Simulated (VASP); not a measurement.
# SbAs: electron bands

SbAs, trigonal, space group R3̄m (No. 166); a = 3.971 Å and c = 10.691 Å. The bands below were computed with PBEsol in VASP (12 × 12 × 12 k-points). Zero is the Fermi level.

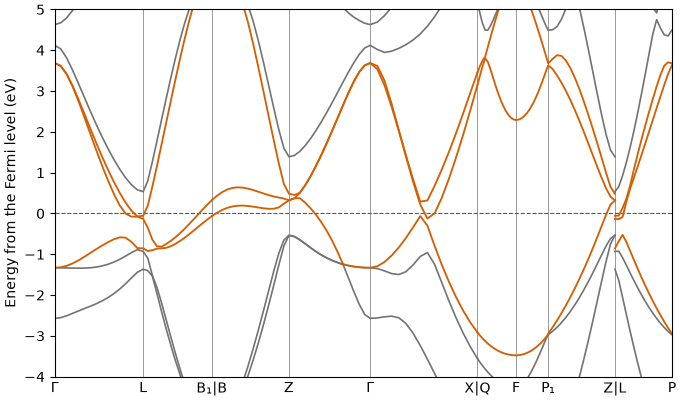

Three bands cross the Fermi level on these lines, so there is no gap. The lowest of them runs from −3.48 eV at F to 0.37 eV between Z and Γ (about 13 % of the way from Z). Another, higher up, runs from −0.81 eV between L and B₁ (about 27 % of the way from L) to 3.80 eV between Q and F (about 20 % of the way from Q). The run leaves out spin–orbit coupling, which for Sb splits and shifts bands noticeably.

Cost of the run (VASP, SCF and bands, PBEsol, SbAs, 2 atoms, k-mesh 12×12×12, cutoff 400 eV): 40 s of wall time on 2 MPI ranks of Intel Xeon 6975P-C (Granite Rapids), shared host.
